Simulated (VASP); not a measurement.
# Where the states of GeSb₄Te₇ lie

GeSb₄Te₇, trigonal, space group P3̄m1 (No. 164); a = 4.272 Å and c = 24.170 Å. Calculated in VASP with the r²SCAN+rVV10 functional (9 × 9 × 2 k-points). The cell was relaxed with r²SCAN+rVV10. Zero is the top of the valence band.

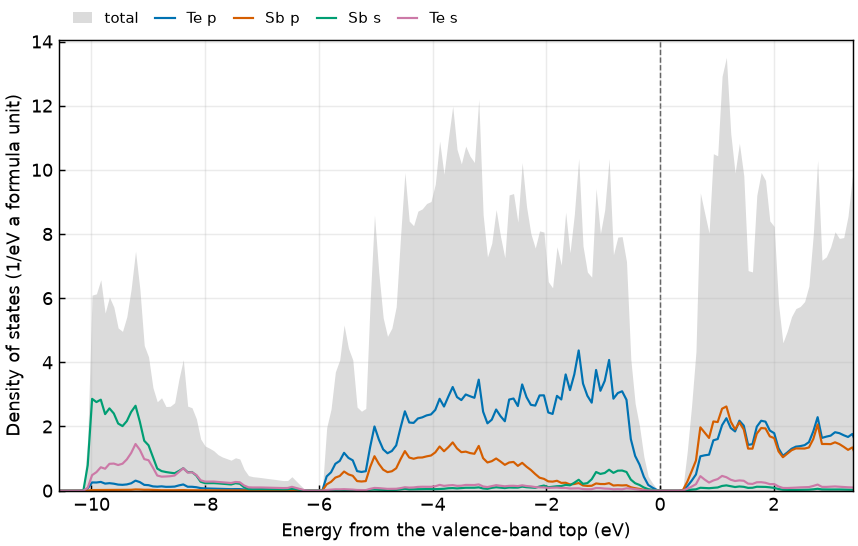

A gap of 0.39 eV parts the filled from the empty states on this mesh. The filled states reach without a break from zero down to about −5.9 eV and hold 42 electrons a formula unit. The next group, from −10.1 to −6.3 eV, holds 10 electrons: a mix of Sb s (35 %) and Te s (15 %). The run's other 24 electrons a formula unit lie deeper. Gaps from r²SCAN tend to be too small. The curves by orbital and the shares of the total count only what lies inside spheres round the atoms; the rest lies between them. Spin–orbit coupling is left out; with Te and Sb in the crystal it would split and shift some of these bands, gaps included.

Run time: 14 min on 8 MPI ranks of AMD EPYC 7R43 (Zen 3), shared host (VASP, SCF and DOS, r2SCAN+rVV10, GeSb4Te7, 12 atoms, k-mesh 9×9×2, cutoff 410 eV).
